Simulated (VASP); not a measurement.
# Bands of CdS along high-symmetry lines by LDA, PBE and r²SCAN

Greenockite (CdS) (space group P6₃mc, No. 186); a = 4.150 Å and c = 6.737 Å. The same cell and path were run with LDA, PBE and r²SCAN in VASP. Each set has its zero at its own valence-band top.

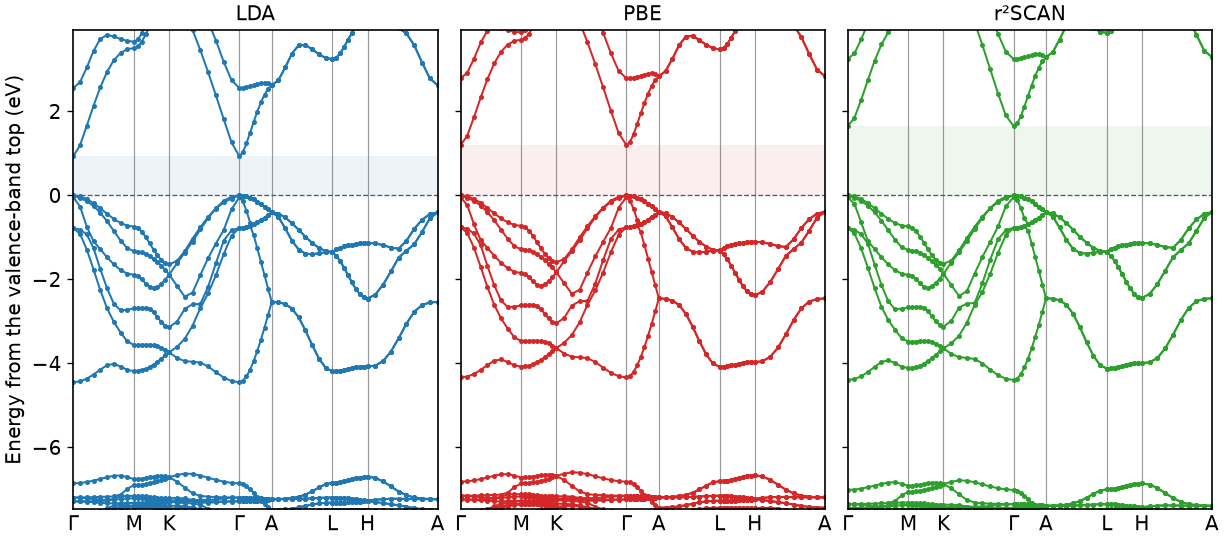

```
functional  gap on the path (eV)  smallest vertical gap (eV)  valence top  conduction bottom
       LDA                  0.93                        0.93            Γ                  Γ
       PBE                  1.19                        1.19            Γ                  Γ
    r²SCAN                  1.65                        1.65            Γ                  Γ
```

r²SCAN gives the widest gap on this path, 1.65 eV, and LDA the narrowest, 0.93 eV: 0.72 eV apart. Both band edges stay at the same points. Spin–orbit coupling isn't included.

Unless a measurement is named, the values are calculated.

Run times and hardware (VASP, SCF and bands, CdS, 4 atoms, k-mesh 6×6×4, cutoff 350 eV), all on 4 MPI ranks of AMD EPYC 7R43 (Zen 3), shared host:

| level | wall time |
| --- | --- |
| LDA | 35 s |
| PBE | 37 s |
| r2SCAN | 2.4 min |
